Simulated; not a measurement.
## Single-point calculation, with input and output: MoS₂

MoS₂ (6 atoms in the cell), computed with DFT, PBEsol, plane waves, PAW, Ueff = 4 eV on Mo d, no spin polarisation.

The structure derives from an entry of the Crystallography Open Database. Figures and captions count atoms from 1; the log counts them from 0 in places.

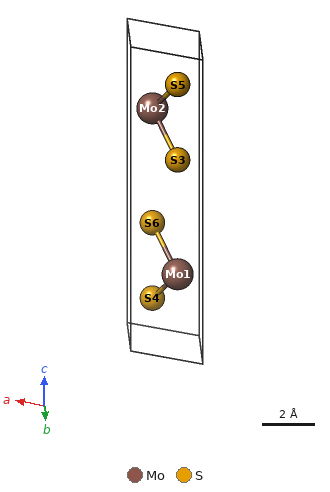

**Figure 1.** The structure (ball-and-stick view of the cell of the calculation, seen at an oblique angle; atoms are numbered from 1 in the order of the input).

Input
```yaml
crystal:
  lattice:
    - [3.1414322171, 0.0, 0.0]
    - [-1.5707161086, 2.7205601043, 0.0]
    - [0.0, 0.0, 12.5788194824]
  atoms:
    - { symbol: Mo, position: [0.3333333333, 0.6666666667, 0.25] }
    - { symbol: Mo, position: [0.6666666667, 0.3333333333, 0.75] }
    - { symbol: S, position: [0.3333333333, 0.6666666667, 0.6260538418] }
    - { symbol: S, position: [0.6666666667, 0.3333333333, 0.1260538418] }
    - { symbol: S, position: [0.3333333333, 0.6666666667, 0.8739461582] }
    - { symbol: S, position: [0.6666666667, 0.3333333333, 0.3739461582] }
basis:
  ecutwfc: 420
kpoints:
  mp_grid: { grid: [12, 12, 4] }
hamiltonian:
  xc: pbesol
  hubbard: { sites: [{ species: Mo, l: d, u_eff: 4.0 }], double_counting: fll }
scf:
  occupations: { method: fermi_dirac, width: 0.1 }
  lower_state_search: "off"
output:
  forces: true
  eigenvalues: true
  stress: true
```

Run on 1 thread of AMD EPYC (Zen 5), 64 GiB of memory available, shared host.

Run as:
```bash
dft run input.yaml --threads 1 --pin off --max-ram 2560MiB --backend cpu --events-out ev --progress --plain --runs-dir out
```

Log
```
Mo: projections on atomic orbitals take those of the free atom [Ar 3d10] 4s2 4p6 4d5 5s1, of charge +0.00 (hamiltonian.pseudopotentials.projection_atoms); the dataset's partial waves leave at most 6.0e-6 of an orbital's norm unspanned inside its sphere
S: projections on atomic orbitals take those of the free atom [Ne] 3s2 3p4, of charge +0.00 (hamiltonian.pseudopotentials.projection_atoms); the dataset's partial waves leave at most 1.6e-7 of an orbital's norm unspanned inside its sphere
Engine: dft, x86_64-unknown-linux-gnu
Pseudopotentials: kind: paw
Pseudopotential: Mo, paw, valence charge 14, recommended cutoff 420 eV (normal), Mo.paw
Pseudopotential: S, paw, valence charge 6, recommended cutoff 420 eV (normal), S.paw
Functional definition: PBEsol
  exchange = pbesol_x
  correlation = pbesol_c
Crystal: 6 atoms, lattice volume = 107.504 Å³
Basis set: ecut = 420 eV, 2059 PW (Γ), exchange–correlation on 48×48×180 points (8 copies of the dense FFT grid, shifted against one another)
Bands: 32, of which v1, the nominal top of the filled ones, is band 26 counted from 1 (25 counted from 0)
Symmetry: 24 space group operations
Space group: P63/mmc (ITA 194), of the structure as read, at distance tolerance 4.8e-5 Å
k-points: 57 of 576
Non-local potential: Mo, projectors of the file, l = 0: 3, l = 1: 2, l = 2: 2, l = 3: 1
Non-local potential: S, projectors of the file, l = 0: 2, l = 1: 2, l = 2: 2
PAW form: soft (Blöchl's): semilocal exchange-correlation on the pseudo side does not see the compensation charge
PAW frozen core: Mo, regenerated for the run's functional, and the local potential with it (the file was generated under x = pbe(κ = 0.804, μ = 0.2195149727645171), c = pbe(β = 0.06672455060314922))
PAW frozen core: S, regenerated for the run's functional, and the local potential with it (the file was generated under x = pbe(κ = 0.804, μ = 0.2195149727645171), c = pbe(β = 0.06672455060314922))
PAW one-centre angular grid: Mo, 590 points (default); XC on 64 Gauss nodes
PAW one-centre angular grid: S, 110 points (default); XC on 64 Gauss nodes
Initial density: superposition of atomic densities (chi_scale 0.1, normalization cell, long waves of neutral atoms under a Hubbard term (reshape's long-wave potential 0.08 eV rms, cloud 2.59 Å wide))
Initial wavefunctions: pseudopotential atomic-orbital guess
Functional: x = pbesol(κ = 0.804, μ = 0.12345679012345678), c = pbesol(β = 0.046)
SCF iter   1: F=—  HF=-13331.935235 eV  |F-HF|=—  |Δ(HF+E_count)|=         —  Δρ=6.10e-2  dr2=4.87e0  ethr=3.10e-3  ⟨swp⟩=6.5  Hψ=8001  notcnv=0
preconditioner: auto → Resta (q_TF=auto, 2.417 Å⁻¹)  ε∞=7.7  [insulator: Δε(μ)=0.876 eV  Ē_g=8.281 eV  σ=0.100 eV  W_gap=0.96  n_scr=26 (ndim 8)  ℏωp=21.5 eV  f_vac=0.005  D(μ)=0.01/eV (n_scr^D=0)  ε∞_Penn≈7.7]
SCF iter   2: F=—  HF=-13330.764081 eV  |F-HF|=—  |Δ(HF+E_count)|=    1.17e0  Δρ=2.59e-2  dr2=1.59e0  ethr=3.10e-3  ⟨swp⟩=2.7  Hψ=3898  notcnv=0
SCF iter   3: F=—  HF=-13330.508295 eV  |F-HF|=—  |Δ(HF+E_count)|=   2.56e-1  Δρ=1.35e-2  dr2=3.06e-1  ethr=3.06e-3  ⟨swp⟩=2.4  Hψ=2719  notcnv=0
SCF iter   4: F=—  HF=-13330.436128 eV  |F-HF|=—  |Δ(HF+E_count)|=   7.22e-2  Δρ=2.61e-3  dr2=1.13e-2  ethr=5.88e-4  ⟨swp⟩=2.1  Hψ=2989  notcnv=0
SCF iter   5: F=—  HF=-13330.437422 eV  |F-HF|=—  |Δ(HF+E_count)|=   1.29e-3  Δρ=5.76e-4  dr2=5.53e-4  ethr=2.17e-5  ⟨swp⟩=2.5  Hψ=2995  notcnv=0
SCF iter   6: F=—  HF=-13330.437918 eV  |F-HF|=—  |Δ(HF+E_count)|=   4.96e-4  Δρ=1.70e-4  dr2=4.12e-5  ethr=1.06e-6  ⟨swp⟩=2.0  Hψ=2840  notcnv=0
SCF iter   7: F=—  HF=-13330.437959 eV  |F-HF|=—  |Δ(HF+E_count)|=   4.11e-5  Δρ=3.18e-5  dr2=9.66e-7  ethr=7.92e-8  ⟨swp⟩=2.0  Hψ=2771  notcnv=0
SCF iter   8: F=-13330.437960 eV  HF=-13330.437960 eV  |F-HF|=1.05e-8  |Δ(HF+E_count)|=   1.00e-6  Δρ=6.40e-6  dr2=5.57e-8  ethr=1.92e-10  ⟨swp⟩=6.9  Hψ=8740  notcnv=0
SCF 1 converged in 8 iterations: F = -13330.437960 eV  dr2 = 5.57e-8
  greatest PAW one-centre occupation: 0.999 electrons in one spin orbital (limit 2), on the Mo atom at site 1 (counted from 0), in its partial waves of l = 0
```

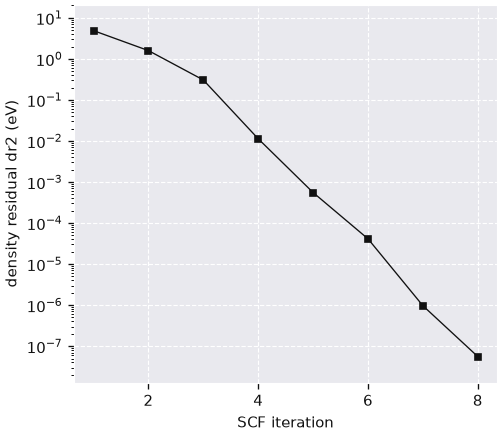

**Figure 2.** Convergence of the self-consistent field: density residual dr2 against the SCF iteration. The residual falls at every step.

```
SCF converged after 8 iterations
Free energy (F): -13330.437960 eV
Harris-Foulkes:  -13330.437960 eV  (|F-HF|=1.05e-8)
Internal energy: -13330.437602 eV  (E = F + TS)
E sigma→0 (E₀):  -13330.437781 eV
Entropy (-TS):   -0.000358 eV (-0.060 meV/atom)
Fermi energy:    10.891775 eV
--- Per-component energies (eV) ---
  E_band       = -320.983657
  E_kinetic    = 1313.557782
  E_local      = -4125.805406  (includes V_loc(G=0)·N_el)
  E_nonlocal   = 403.050434
  E_hartree    = 1604.235372
  E_xc         = -751.676055
  E_vxc        = -809.577798  (∫ρ·V_xc dr)
  E_hubbard    = 9.874484  (on-site DFT+U / exact-exchange correction)
  E_vhub       = -1.122266  (the Hubbard potential's part of the band-sum identity)
  E_paw        = -8623.898508  (= ΣΔE_a)
  E_vpaw       = -309.570033  (= ΣTr[D̂ρ^β])
  E_aug_tail   = 0.000062  (compensation charges beyond the density's cutoff)
  E_ewald      = -3160.442162
  E_core_change = 0.666396  (= ΣΔE_core)
  E_smearing   = -0.000358  (= −TS)
  E_closure    = 0.000000  (closes the sum)
  Σ components = -13330.437960   (vs F -13330.437960, Δ=0.00e0)
--- Forces (eV/Å), atoms counted from 1 ---
  atom   1  Mo    -0.00000000    -0.00000000    -0.00000000
  atom   2  Mo     0.00000000     0.00000000     0.00000000
  atom   3  S      0.00000000     0.00000000     0.01852773
  atom   4  S     -0.00000000    -0.00000000     0.01852773
  atom   5  S     -0.00000000     0.00000000    -0.01852773
  atom   6  S      0.00000000    -0.00000000    -0.01852773
  max |Σ_I F_I| component: 1.39e-17 eV/Å
--- Stress (GPa, compression-positive) ---
        0.019806       0.000000      -0.000000
        0.000000       0.019806      -0.000000
       -0.000000      -0.000000      -0.223180
  P = ⅓ Tr σ = -0.0612 GPa (-0.612 kbar)
--- Band table (eV; the first three rows and the last of 57) ---
  k-point 0: bands = ["-50.6059", "-50.6057", "-24.7962", "-24.7961", "-24.5575", "-24.5575", "-24.5575", "-24.5575", "-4.2872", "-4.0793", "-3.0026", "-2.6520", "3.7011", "4.5275", "7.2646", "7.3482", "7.3482", "7.3562", "7.3562", "8.6689", "8.6689", "8.7022", "8.7022", "9.2859", "9.3413", "10.4452", "12.9940", "12.9940", "13.0118", "13.0118", "13.1087", "13.1087"]
  k-point 1: bands = ["-50.6059", "-50.6057", "-24.7962", "-24.7961", "-24.5575", "-24.5575", "-24.5575", "-24.5575", "-4.2619", "-4.1166", "-2.9454", "-2.6993", "3.8010", "4.3755", "7.3493", "7.3493", "7.3550", "7.3550", "7.4952", "8.6738", "8.6738", "8.6923", "8.6973", "8.6973", "9.8226", "10.3808", "12.9941", "12.9941", "13.0046", "13.0046", "13.1320", "13.1320"]
  k-point 2: bands = ["-50.6058", "-50.6058", "-24.7962", "-24.7962", "-24.5575", "-24.5575", "-24.5575", "-24.5575", "-4.1950", "-4.1950", "-2.8177", "-2.8177", "4.0644", "4.0644", "7.3521", "7.3521", "7.3521", "7.3521", "8.0417", "8.0417", "8.6855", "8.6855", "8.6855", "8.6855", "10.1786", "10.1786", "12.9965", "12.9965", "12.9965", "12.9965", "13.1793", "13.1793"]
  k-point 56: bands = ["-50.5536", "-50.5536", "-24.8845", "-24.8845", "-24.8344", "-24.8344", "-24.6958", "-24.6958", "-1.8778", "-1.8778", "-1.8144", "-1.8144", "4.5209", "4.5209", "5.2247", "5.2247", "5.8218", "5.8218", "6.3171", "6.3171", "7.2044", "7.2044", "7.8870", "7.8870", "9.9416", "9.9416", "11.5699", "11.5699", "13.1067", "13.1067", "13.6571", "13.6571"]
Occupation matrices written to [file]
```

Results in brief

| quantity | value |
| --- | --- |
| outcome | converged |
| space group (tolerance 0.01 Å) | P6₃/mmc (194) |
| electrons treated | 52 |
| free energy | −13330.4380 eV |
| Fermi energy | 10.892 eV |
| gap on the k-point mesh | 1.10 eV |
| pressure | −0.06 GPa |
| largest force (length of the vector) | 0.019 eV/Å |
| wall time | 5 s |
| peak memory | 0.64 GiB |

Remarks

Settings chosen away from the usual ones: scf.lower_state_search set to off; scf.occupations.method set to fermi_dirac (from gaussian); scf.occupations.width set to 0.1 (from 0.02); hamiltonian.hubbard set to {"sites": [{"species": "Mo", "l": "d", "u_eff": 4.0}], "double_counting": "fll"}.
